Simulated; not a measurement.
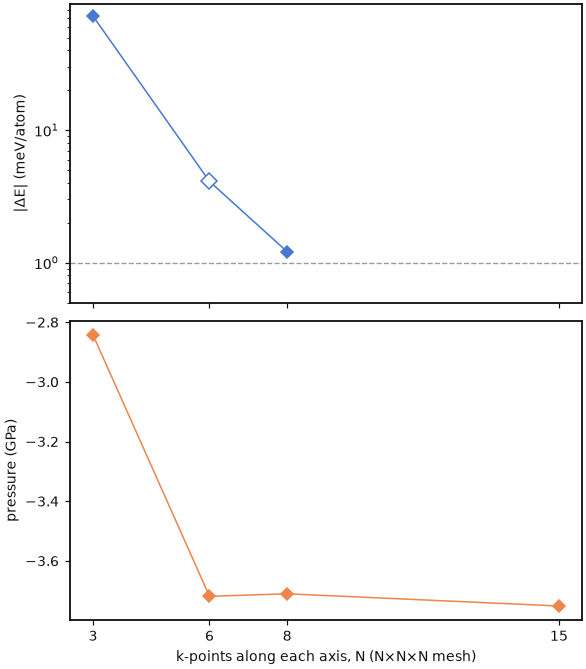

One cell, run at 4 values of the k-point mesh.
The run: ThP (Fm-3m, 2 atoms in the cell), by the program, DFT, PBEsol, all-electron LAPW, scalar-relativistic; cutoff 175.08 eV, Fermi–Dirac smearing of 0.08 eV.
ΔE is the free energy less its value at the densest setting, 15×15×15.
Dashed lines or grey bands mark the tolerance: 1 meV/atom.
On logarithmic panels, open markers lie below the reference value and filled ones above.

### From which setting is the free energy converged to 1 meV/atom?

The free energy at the last setting but one, 8×8×8, is still more than 1 meV/atom from the densest setting's value, so the scan doesn't show it converged. It is off by 73 meV/atom at 3×3×3, 4.1 meV/atom at 6×6×6 and 1.2 meV/atom at 8×8×8.

### How does the pressure behave (tolerance 0.1 GPa)?

The pressure is within 0.1 GPa of the densest setting's value from 6×6×6 on. It is −2.84 GPa at 3×3×3 and −3.75 GPa at 15×15×15.

Timing: 4 timed runs behind this (inputs of 2 atoms) took 2.4 to 27 s of wall time each, on one thread (processor not recorded). The program was a development build.
